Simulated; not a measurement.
# What TaN (Fm-3m) distorts into, part 2 of 3

Wanted: the energy along a soft mode of TaN (Fm-3m) and the structure at the end.

DFT PBEsol, scalar-relativistic, plane waves, PAW; PAW set soft_1.

So far, highest frequency on the path or at a solved wavevector (cm⁻¹): step 2 (the dispersion) 617. Also lowest frequency on the path (cm⁻¹): step 2 -262.

## (5) Energy along the mode, all amplitudes (two of the runs are shown above)

An imaginary frequency means negative curvature, so the energy should fall and then rise again as anharmonic terms take over.

Numbers from this step:

| Item | Value |
| --- | --- |
| depth at the lowest point sampled | 17.39 meV/atom |
| largest atomic shift at that point | 0.14 Å |

The energy from the parent by largest atomic shift:

| largest atomic shift (Å) | energy from the parent (meV/atom) |
| --- | --- |
| 0.000 | 0 |
| 0.040 | -3.40 |
| 0.080 | -9.93 |
| 0.140 | -17.4 |
| 0.220 | -7.11 |
| 0.320 | 68.1 |

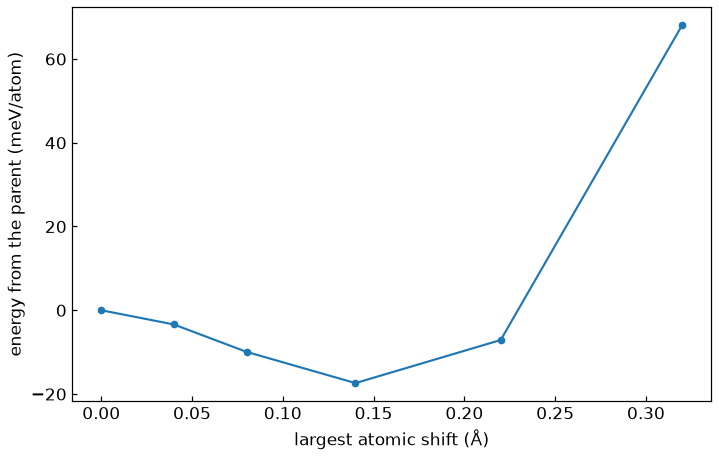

Energy from the parent, plotted against largest atomic shift.

Displacement at unit largest shift by atom:

| atom | x (Å) | y (Å) | z (Å) | size |
| --- | --- | --- | --- | --- |
| Ta1 | 0.00 | 0.00 | 0.57 | 0.57 |
| Ta2 | 0.00 | 0.00 | -0.57 | 0.57 |
| Ta3 | 0.00 | 0.00 | 0.57 | 0.57 |
| Ta4 | 0.00 | 0.00 | -0.57 | 0.57 |
| N5 | 0.00 | 0.00 | 1.00 | 1.00 |
| N6 | 0.00 | 0.00 | -1.00 | 1.00 |
| N7 | 0.00 | 0.00 | -1.00 | 1.00 |
| N8 | 0.00 | 0.00 | 1.00 | 1.00 |

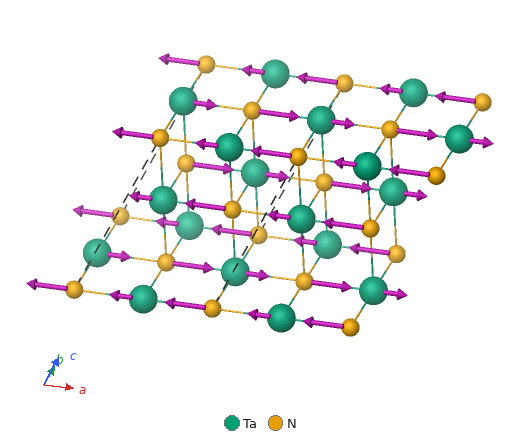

Displacement at unit largest shift as arrows, the longest 1 Å. 2×1×1 cells are drawn. Some periodic images of atoms are drawn too.

The lowest of the steps tried is at 0.14 Å, 17.4 meV/atom below the parent; the bottom of the well need not coincide with a step.

## (6) Relaxation from the frozen mode

Starting from the lowest point found, all atoms and the cell are let go, so that strain and other modes of the same symmetry can join in.

input.yaml reads:

```yaml
crystal:
  lattice:
    - [0.0, 0.0, -4.3747874036]
    - [4.3747874036, 0.0, 0.0]
    - [2.1873937018, -4.3747874036, -2.1873937018]
  atoms:
    - { symbol: Ta, position: [0.4818134162, 0.0, 0.0] }
    - { symbol: Ta, position: [0.0181865838, 0.5, 0.0] }
    - { symbol: Ta, position: [0.2318134162, 0.25, 0.5] }
    - { symbol: Ta, position: [0.7681865838, 0.75, 0.5] }
    - { symbol: "N", position: [0.7179984449, 0.25, 0.5] }
    - { symbol: "N", position: [0.2820015551, 0.75, 0.5] }
    - { symbol: "N", position: [0.5320015551, 0.5, 0.0] }
    - { symbol: "N", position: [-0.0320015551, 0.0, 0.0] }
kpoints:
  mp_grid: { grid: [10, 10, 10] }
hamiltonian:
  xc: pbesol
  pseudopotentials: { kind: paw, paw: { folder: soft_1 }, xc_functional: pbe }
scf:
  occupations: { method: methfessel_paxton, width: 0.2 }
output:
  forces: true
  stress: true
  eigenvalues: true
relax:
  adjacent_minimum: "off"
  f_tol: 0.002
  max_steps: 120
  cell: { stress_tol: 0.03 }
```

Launch:

```
$ dft run input.yaml --threads 4 --pin off --max-ram 10240MiB --backend cpu --events-out ev --progress --plain --runs-dir out
```

Numbers of over 12 decimals in the logs are rounded to 6 here.

Output:

```text
[...]
Crystal: 8 atoms, lattice volume = 83.728 Å³
Basis set: ecut = 420 eV, 1647 PW (Γ), exchange–correlation on 60×60×72 points (8 copies of the dense FFT grid, shifted against one another)
Bands: 44, of which v1, the nominal top of the filled ones, is band 36 counted from 1 (35 counted from 0)
Symmetry: 8 space group operations
[...]
k-points: 171 of 1000
[...]
SCF iter   1: F=—  HF=-40752.467277 eV  |F-HF|=—  |Δ(HF+E_count)|=         —  Δρ=4.93e-2  dr2=2.02e0  ethr=3.10e-3  ⟨swp⟩=4.5  Hψ=27700  notcnv=0
[...]
SCF iter   8: F=-40752.059509 eV  HF=-40752.059509 eV  |F-HF|=3.16e-9  |Δ(HF+E_count)|=   2.27e-8  S|Δr|=    0.00e0  Δρ=1.64e-6  dr2=4.38e-9  ethr=1.39e-10  ⟨swp⟩=9.7  Hψ=31273  notcnv=0
SCF 1 converged in 8 iterations: F = -40752.059509 eV  dr2 = 4.38e-9
[...]
relax step   1: F+E_penalty+E_count = -40752.05950854 eV  Δ(F+E_penalty+E_count) = +0.000e0 eV  max|allowed force component| = 7.755e-1 eV/Å  Δτ_max = 0.0000 Å  P = +0.183 GPa  Ω = 83.728 Å³  (8 SCF iters, dr2 threshold 1.00e-7 eV, accepted)
Crystal: 8 atoms, lattice volume = 83.290 Å³
Basis set: ecut = 420 eV, 1631 PW (Γ), exchange–correlation on 60×60×72 points (8 copies of the dense FFT grid, shifted against one another)
[...]
SCF iter   6: F=-40752.247117 eV  HF=-40752.247117 eV  |F-HF|=5.22e-8  |Δ(HF+E_count)|=   3.06e-6  S|Δr|=    0.00e0  Δρ=2.00e-5  dr2=2.51e-7  ethr=1.11e-9  ⟨swp⟩=5.7  Hψ=36825  notcnv=0
SCF 2 converged in 6 iterations: F = -40752.247117 eV  dr2 = 2.51e-7
relax step   2: F+E_penalty+E_count = -40752.24711674 eV  Δ(F+E_penalty+E_count) = -1.876e-1 eV  max|allowed force component| = 3.386e-1 eV/Å  Δτ_max = 0.0495 Å  P = +2.043 GPa  Ω = 83.290 Å³  energy of the carried Pulay correction = +8.146e-4 eV  (6 SCF iters, dr2 threshold 8.00e-7 eV, accepted)
Crystal: 8 atoms, lattice volume = 83.568 Å³
Basis set: ecut = 420 eV, 1611 PW (Γ), exchange–correlation on 60×60×72 points (8 copies of the dense FFT grid, shifted against one another)
SCF iter   1: F=—  HF=-40751.342167 eV  |F-HF|=—  |Δ(HF+E_count)|=         —  Δρ=4.65e-2  dr2=3.68e0  ethr=3.10e-3  ⟨swp⟩=8.8  Hψ=33450  notcnv=0
[...]
SCF iter   7: F=-40750.375490 eV  HF=-40750.375490 eV  |F-HF|=1.05e-7  |Δ(HF+E_count)|=   5.30e-7  S|Δr|=    0.00e0  Δρ=1.28e-5  dr2=1.82e-7  ethr=1.11e-9  ⟨swp⟩=11.3  Hψ=36013  notcnv=0
SCF 3 converged in 7 iterations: F = -40750.375490 eV  dr2 = 1.82e-7
relax step   3: F+E_penalty+E_count = -40750.37549021 eV  Δ(F+E_penalty+E_count) = +1.872e0 eV  max|allowed force component| = 4.009e0 eV/Å  Δτ_max = 0.1860 Å  P = +12.470 GPa  Ω = 83.568 Å³  energy of the carried Pulay correction = +2.967e-4 eV  (7 SCF iters, dr2 threshold 8.00e-7 eV, rejected (line search))
[... from here on, the SCF cycles and remarks between the steps are left out ...]
relax step   4: F+E_penalty+E_count = -40752.30408850 eV  Δ(F+E_penalty+E_count) = -5.697e-2 eV  max|allowed force component| = 3.635e-1 eV/Å  Δτ_max = 0.0215 Å  P = -2.944 GPa  Ω = 84.591 Å³  energy of the carried Pulay correction = -1.594e-3 eV  (10 SCF iters, accepted)
relax step   5: F+E_penalty+E_count = -40752.33250769 eV  Δ(F+E_penalty+E_count) = -2.842e-2 eV  max|allowed force component| = 2.846e-1 eV/Å  Δτ_max = 0.0458 Å  P = +1.151 GPa  Ω = 83.800 Å³  energy of the carried Pulay correction = -1.339e-4 eV  (6 SCF iters, dr2 threshold 8.00e-7 eV, accepted)
relax step   6: F+E_penalty+E_count = -40752.35157397 eV  Δ(F+E_penalty+E_count) = -1.907e-2 eV  max|allowed force component| = 2.509e-1 eV/Å  Δτ_max = 0.0376 Å  P = -0.813 GPa  Ω = 84.217 Å³  energy of the carried Pulay correction = -9.057e-4 eV  (6 SCF iters, dr2 threshold 8.00e-7 eV, accepted)
relax step   7: F+E_penalty+E_count = -40752.35592263 eV  Δ(F+E_penalty+E_count) = -4.349e-3 eV  max|allowed force component| = 1.891e-1 eV/Å  Δτ_max = 0.0940 Å  P = +0.057 GPa  Ω = 83.870 Å³  energy of the carried Pulay correction = -2.624e-4 eV  (7 SCF iters, dr2 threshold 8.00e-7 eV, accepted)
relax step   8: F+E_penalty+E_count = -40752.37433885 eV  Δ(F+E_penalty+E_count) = -1.842e-2 eV  max|allowed force component| = 9.595e-2 eV/Å  Δτ_max = 0.0214 Å  P = +0.413 GPa  Ω = 83.763 Å³  energy of the carried Pulay correction = -6.518e-5 eV  (6 SCF iters, dr2 threshold 8.00e-7 eV, accepted)
relax step   9: F+E_penalty+E_count = -40752.37644095 eV  Δ(F+E_penalty+E_count) = -2.102e-3 eV  max|allowed force component| = 7.420e-2 eV/Å  Δτ_max = 0.0123 Å  P = +0.105 GPa  Ω = 83.876 Å³  energy of the carried Pulay correction = -2.737e-4 eV  (6 SCF iters, dr2 threshold 8.00e-7 eV, accepted)
relax step  10: F+E_penalty+E_count = -40752.37804420 eV  Δ(F+E_penalty+E_count) = -1.603e-3 eV  max|allowed force component| = 2.126e-2 eV/Å  Δτ_max = 0.0162 Å  P = -0.231 GPa  Ω = 83.949 Å³  energy of the carried Pulay correction = -4.105e-4 eV  (5 SCF iters, dr2 threshold 8.00e-7 eV, accepted)
relax step  11: F+E_penalty+E_count = -40752.37824952 eV  Δ(F+E_penalty+E_count) = -2.053e-4 eV  max|allowed force component| = 3.746e-3 eV/Å  Δτ_max = 0.0023 Å  P = -0.022 GPa  Ω = 83.911 Å³  energy of the carried Pulay correction = -3.397e-4 eV  (5 SCF iters, dr2 threshold 3.29e-7 eV, accepted)
relax step  12: F+E_penalty+E_count = -40752.37828002 eV  Δ(F+E_penalty+E_count) = -3.050e-5 eV  max|allowed force component| = 3.800e-3 eV/Å  Δτ_max = 0.0007 Å  P = -0.007 GPa  Ω = 83.902 Å³  energy of the carried Pulay correction = -3.230e-4 eV  (5 SCF iters, dr2 threshold 5.15e-8 eV, accepted)
relax step  13: F+E_penalty+E_count = -40752.37828890 eV  Δ(F+E_penalty+E_count) = -8.882e-6 eV  max|allowed force component| = 9.215e-4 eV/Å  Δτ_max = 0.0005 Å  P = +0.008 GPa  Ω = 83.901 Å³  energy of the carried Pulay correction = -3.207e-4 eV  (5 SCF iters, dr2 threshold 6.85e-9 eV, accepted)
relax step  14: F+E_penalty+E_count = -40752.37910621 eV  Δ(F+E_penalty+E_count) = -8.173e-4 eV  max|allowed force component| = 1.008e-3 eV/Å  Δτ_max = 0.0000 Å  P = +0.019 GPa  Ω = 83.901 Å³  stress off target by 6.62e-2 GPa  SCF on the basis re-selected at this cell (its energy is not comparable with the rows above)  (6 SCF iters)
relax step  15: F+E_penalty+E_count = -40752.37910008 eV  Δ(F+E_penalty+E_count) = +6.131e-6 eV  max|allowed force component| = 2.215e-4 eV/Å  Δτ_max = 0.0003 Å  P = -0.001 GPa  Ω = 83.906 Å³  energy of the carried Pulay correction = -9.509e-6 eV  (5 SCF iters, dr2 threshold 1.10e-8 eV, accepted)
[...]
SCF iter   4: F=-40752.379111 eV  HF=-40752.379111 eV  |F-HF|=2.91e-11  |Δ(HF+E_count)|=  1.46e-11  S|Δr|=    0.00e0  Δρ=4.79e-8  dr2=1.83e-12  ethr=1.00e-12  ⟨swp⟩=7.4  Hψ=35248  notcnv=0
SCF 16 converged in 4 iterations: F = -40752.379111 eV  dr2 = 1.83e-12
relax step  16: F+E_penalty+E_count = -40752.37911142 eV  Δ(F+E_penalty+E_count) = -1.134e-5 eV  max|allowed force component| = 2.239e-4 eV/Å  Δτ_max = 0.0000 Å  P = -0.001 GPa  Ω = 83.906 Å³  stress off target by 3.17e-3 GPa  SCF on the basis re-selected at this cell (its energy is not comparable with the rows above)  (4 SCF iters)
[...]
SCF converged after 4 iterations
[...]
Free energy (F): -40752.379111 eV
[...]
Internal energy: -40752.375828 eV  (E = F + TS)
E sigma→0 (E₀):  -40752.378290 eV
Entropy (-TS):   -0.003284 eV (-0.410 meV/atom)
Fermi energy:    21.286970 eV
[...]
--- Forces (eV/Å), atoms counted from 1 ---
  atom   1  Ta     0.00000000    -0.00017161     0.00015276
  atom   2  Ta    -0.00000000    -0.00017161    -0.00015276
  atom   3  Ta     0.00000000     0.00017161     0.00015276
  atom   4  Ta    -0.00000000     0.00017161    -0.00015276
  atom   5  N     -0.00000000     0.00017620    -0.00022392
  atom   6  N      0.00000000     0.00017620     0.00022392
  atom   7  N      0.00000000    -0.00017620     0.00022392
  atom   8  N     -0.00000000    -0.00017620    -0.00022392
  max |Σ_I F_I| component: 2.78e-17 eV/Å
--- Stress (GPa, compression-positive) ---
       -0.002854       0.000000       0.000000
        0.000000       0.003174      -0.000000
        0.000000      -0.000000      -0.003037
  P = ⅓ Tr σ = -0.0009 GPa (-0.009 kbar)
--- Band table (eV; the first three rows and the last of 171) ---
  k-point 0: bands = [... 32 lower, 17.9536, 19.4493, 19.4604, 19.5750, 19.8552, 19.9417, 22.0486, 22.0653, ... 4 higher]
  k-point 1: bands = [... 32 lower, 17.9039, 19.2096, 19.2405, 19.4466, 20.0482, 20.1346, 22.0817, 22.6223, ... 4 higher]
  k-point 2: bands = [... 32 lower, 17.7971, 18.6371, 18.6721, 19.1639, 20.5333, 20.6201, 22.1583, 23.1540, ... 4 higher]
  k-point 170: bands = [... 32 lower, 21.2809, 21.2809, 22.4106, 22.4106, 22.5673, 22.5673, 23.1514, 23.1514, ... 4 higher]
--- Relaxed structure (14 steps of the walk, 13 accepted, 2 SCFs on fresh bases) ---
  F+E_penalty+E_count = -40752.37911142 eV   max|allowed force component| = 2.239e-4 eV/Å   (the final SCF, on the basis selected at the relaxed cell)
  cell:  # Å, volume = 83.9065 Å³
    - [0.0, 0.0, -4.382109]
    - [4.307290, 0.0, 0.0]
    - [2.153645, -4.445374, -2.191054]
  atoms:
    - { symbol: Ta, position: [0.467114, -0.013134, 0.026268] }
    - { symbol: Ta, position: [0.00661847, 0.486866, 0.026268] }
    - { symbol: Ta, position: [0.243382, 0.263134, 0.473732] }
    - { symbol: Ta, position: [0.782886, 0.763134, 0.473732] }
    - { symbol: N, position: [0.715745, 0.235630, 0.528740] }
    - { symbol: N, position: [0.255515, 0.735630, 0.528740] }
    - { symbol: N, position: [0.534255, 0.514370, -0.028740] }
    - { symbol: N, position: [-0.00551522, 0.014370, -0.028740] }
```

Wall time 2.8 min (4 threads of Arm Neoverse V1, shared host); peak memory 0.75 GiB; 11 min of CPU time.

Step by step:

| step | energy less that of the first step (eV) | largest force component (eV/Å) | pressure (GPa) | volume (Å³) |
| --- | --- | --- | --- | --- |
| 1 | 0.0000 | 0.7755 | 0.18 | 83.73 |
| 2 | -0.1876 | 0.3386 | 2.04 | 83.29 |
| 3 | 1.6840 | 4.0095 | 12.47 | 83.57 |
| 4 | -0.2446 | 0.3635 | -2.94 | 84.59 |
| 5 | -0.2730 | 0.2846 | 1.15 | 83.80 |
| 6 | -0.2921 | 0.2509 | -0.81 | 84.22 |
| 7 | -0.2964 | 0.1891 | 0.06 | 83.87 |
| 8 | -0.3148 | 0.0960 | 0.41 | 83.76 |
| 9 | -0.3169 | 0.0742 | 0.10 | 83.88 |
| 10 | -0.3185 | 0.0213 | -0.23 | 83.95 |
| 11 | -0.3187 | 0.0037 | -0.02 | 83.91 |
| 12 | -0.3188 | 0.0038 | -0.01 | 83.90 |
| 13 | -0.3188 | 0.0009 | 0.01 | 83.90 |
| 14* | -0.3196 | 0.0010 | 0.02 | 83.90 |
| 15 | -0.3196 | 0.0002 | 0.00 | 83.91 |
| 16* | -0.3196 | 0.0002 | 0.00 | 83.91 |

Relaxation steps marked * repeat the geometry before them on a plane-wave basis chosen anew for their cell, so energy and pressure can jump there. Relaxation step 3 was tried and not accepted.

Forces are held to the 8 operations that the run works with; a distortion that breaks them can't arise in this run.

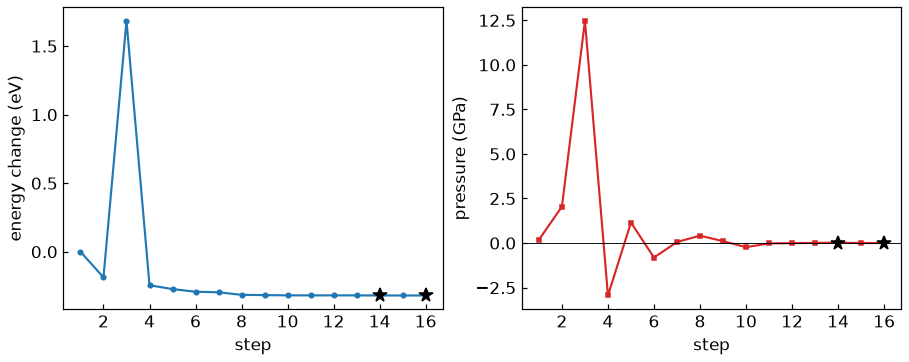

Energy and pressure along the relaxation. Stars mark steps on a basis chosen anew.

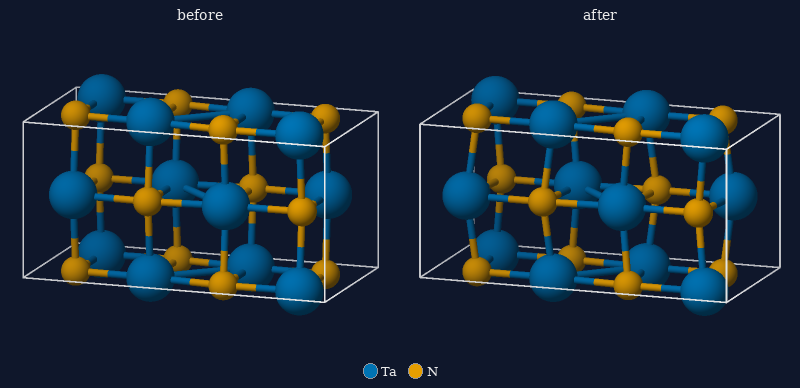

The structure before and after the relaxation, drawn at the same scale.

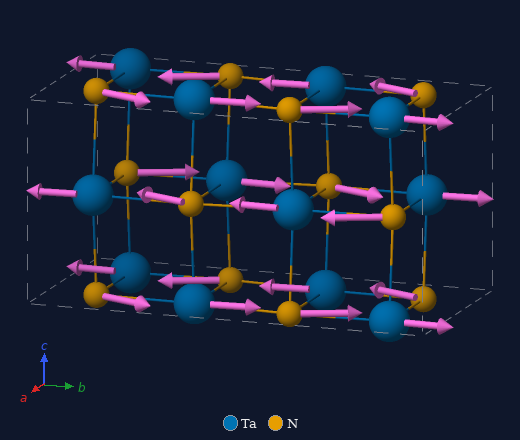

Displacements in the relaxation, exaggerated, measured against the changing cell; the longest in the cell stands for 0.14 Å. Some periodic images of atoms are drawn too.

| conventional cell, symmetrised | before | after | change |
| --- | --- | --- | --- |
| a (Å) | 4.375 | 4.382 | +0.2 % |
| b (Å) | 8.750 | 8.891 | +1.6 % |
| c (Å) | 4.375 | 4.307 | -1.5 % |
| volume (Å³/atom) | 10.47 | 10.49 | +0.2 % |

The atoms that moved most (Å, as changes of fractional coordinates times the final cell):

| atom | dx | dy | dz | length |
| --- | --- | --- | --- | --- |
| N7 | 0.000 | 0.128 | 0.053 | 0.138 |
| N6 | 0.000 | -0.128 | 0.053 | 0.138 |
| N5 | 0.000 | -0.128 | -0.053 | 0.138 |
| N8 | 0.000 | 0.128 | -0.053 | 0.138 |
| Ta4 | 0.000 | 0.117 | -0.007 | 0.117 |
| Ta2 | 0.000 | -0.117 | -0.007 | 0.117 |
| Ta1 | 0.000 | -0.117 | 0.007 | 0.117 |
| Ta3 | 0.000 | 0.117 | 0.007 | 0.117 |

Final coordinates:

```xyz
8
Lattice="0.0000 0.0000 -4.3821 4.3073 0.0000 0.0000 2.1536 -4.4454 -2.1911" Properties=species:S:1:pos:R:3 pbc="T T T"
Ta    0.0000   -0.1168   -2.1045
Ta    2.1536   -0.1168   -0.0866
Ta    2.1536   -2.1059   -2.1045
Ta    4.3073   -2.1059   -4.4687
N     2.1536   -2.3504   -4.2950
N     4.3073   -2.3504   -2.2782
N     2.1536    0.1278   -2.2782
N     0.0000    0.1278    0.0871
```

This step gave:

```
pressure        : -9.05e-4 GPa
volume per atom : 10.49 Å³
```

The distorted start has space group Ibam; the relaxation ends in Ibam.

## (7) The new phase in its own primitive cell

The relaxed structure is symmetrised, reduced to its primitive cell and relaxed tightly, as its phonons need.

input.yaml reads:

```yaml
crystal:
  lattice:
    - [-2.1910542569, 4.4453735388, 2.1536449454]
    - [2.1910542569, -4.4453735388, 2.1536449454]
    - [2.1910542569, 4.4453735388, -2.1536449454]
  atoms:
    - { symbol: Ta, position: [0.6118661969, 0.2697522724, 0.8816184693] }
    - { symbol: Ta, position: [0.1118661969, 0.2302477276, 0.3421139245] }
    - { symbol: Ta, position: [0.8881338031, 0.7697522724, 0.6578860755] }
    - { symbol: Ta, position: [0.3881338031, 0.7302477276, 0.1183815307] }
    - { symbol: "N", position: [0.8606298963, 0.2698853256, 0.130515222] }
    - { symbol: "N", position: [0.3606298963, 0.2301146744, 0.5907445707] }
    - { symbol: "N", position: [0.1393701037, 0.7301146744, 0.869484778] }
    - { symbol: "N", position: [0.6393701037, 0.7698853256, 0.4092554293] }
kpoints:
  mp_grid: { grid: [12, 12, 12] }
hamiltonian:
  xc: pbesol
  pseudopotentials: { kind: paw, paw: { folder: soft_1 }, xc_functional: pbe }
scf:
  occupations: { method: methfessel_paxton, width: 0.2 }
output:
  forces: true
  stress: true
  eigenvalues: true
relax:
  adjacent_minimum: "off"
  f_tol: 0.001
  max_steps: 60
  cell: { stress_tol: 0.01 }
```

Output:

```text
[...]
Crystal: 8 atoms, lattice volume = 83.906 Å³
Basis set: ecut = 420 eV, 1631 PW (Γ), exchange–correlation on 80×80×80 points (8 copies of the dense FFT grid, shifted against one another)
Bands: 44, of which v1, the nominal top of the filled ones, is band 36 counted from 1 (35 counted from 0)
Symmetry: 8 space group operations
[...]
k-points: 280 of 1728
[...]
atoms:
    - { symbol: Ta, position: [0.612478, 0.271545, 0.884023] }
    - { symbol: Ta, position: [0.112478, 0.228455, 0.340932] }
    - { symbol: Ta, position: [0.887522, 0.771545, 0.659068] }
    - { symbol: Ta, position: [0.387522, 0.728455, 0.115977] }
    - { symbol: N, position: [0.861344, 0.271788, 0.133131] }
    - { symbol: N, position: [0.361344, 0.228212, 0.589556] }
    - { symbol: N, position: [0.138656, 0.728212, 0.866869] }
    - { symbol: N, position: [0.638656, 0.771788, 0.410444] }
[key lines of the parts left out:]
SCF converged after 5 iterations
Free energy (F): -40752.379576 eV
Fermi energy:    21.298663 eV
P = ⅓ Tr σ = 0.0000 GPa (0.000 kbar)
```

Run time: 2.6 min. Hardware: 4 threads; peak memory 1 GiB.

The steps of the relaxation:

| step | energy less that of the first step (eV) | largest force component (eV/Å) | pressure (GPa) | volume (Å³) |
| --- | --- | --- | --- | --- |
| 1 | 0.0000 | 0.0197 | -0.02 | 83.91 |
| 2 | -0.0002 | 0.0048 | -0.02 | 83.90 |
| 3 | -0.0003 | 0.0056 | 0.02 | 83.89 |
| 4 | -0.0005 | 0.0151 | -0.04 | 83.91 |
| 5 | -0.0003 | 0.0175 | -0.24 | 83.97 |
| 6 | -0.0006 | 0.0026 | 0.05 | 83.89 |
| 7 | -0.0006 | 0.0002 | 0.00 | 83.90 |
| 8* | -0.0006 | 0.0002 | 0.00 | 83.90 |
| 9 | -0.0006 | 0.0001 | 0.00 | 83.90 |
| 10* | -0.0006 | 0.0001 | 0.00 | 83.90 |

Relaxation steps marked * repeat the geometry before them on a plane-wave basis chosen anew for their cell, so energy and pressure can jump there. Relaxation step 5 was tried and not accepted.

The run keeps the 8 symmetry operations that it works with, so distortions that break them were not tested.

| conventional cell, symmetrised | before | after | change |
| --- | --- | --- | --- |
| a (Å) | 4.382 | 4.390 | +0.2 % |
| b (Å) | 8.891 | 8.872 | -0.2 % |
| c (Å) | 4.307 | 4.309 | +0.0 % |
| volume (Å³/atom) | 10.49 | 10.49 | -0.0 % |

The atoms that moved most (Å, as changes of fractional coordinates times the final cell):

| atom | dx | dy | dz | length |
| --- | --- | --- | --- | --- |
| N5 | 0.008 | 0.006 | 0.000 | 0.010 |
| N8 | 0.008 | -0.006 | 0.000 | 0.010 |
| N6 | -0.008 | 0.006 | 0.000 | 0.010 |
| N7 | -0.008 | -0.006 | 0.000 | 0.010 |
| Ta2 | -0.008 | 0.005 | 0.000 | 0.010 |
| Ta4 | -0.008 | -0.005 | 0.000 | 0.010 |
| Ta3 | 0.008 | -0.005 | 0.000 | 0.010 |
| Ta1 | 0.008 | 0.005 | 0.000 | 0.010 |

Final coordinates:

```
Ta N
1.0
    -2.19500    4.43578    2.15435
     2.19500   -4.43578    2.15435
     2.19500    4.43578   -2.15435
Ta N
4 4
Direct
  0.61248 0.27155 0.88402
  0.11248 0.22845 0.34093
  0.88752 0.77155 0.65907
  0.38752 0.72845 0.11598
  0.86134 0.27179 0.13313
  0.36134 0.22821 0.58956
  0.13866 0.72821 0.86687
  0.63866 0.77179 0.41044
```

This step gave:

```
pressure : 3.44e-6 GPa
```

The largest force component left is 0.093 meV/Å and the pressure is 0.000 GPa, within the tolerances set. The cell now holds 10.49 Å³/atom.

[end of part 2 of 3]

[Logs are printed without paths, hosts, clocks, repeated set-up lines and the standing remarks that a program may print on its own settings, such as how far it seeks lower states.]

[Hosts, paths, dates, database ids (printed as entryN), source tags and the programs' standing remarks are cut or masked in the printed files.]
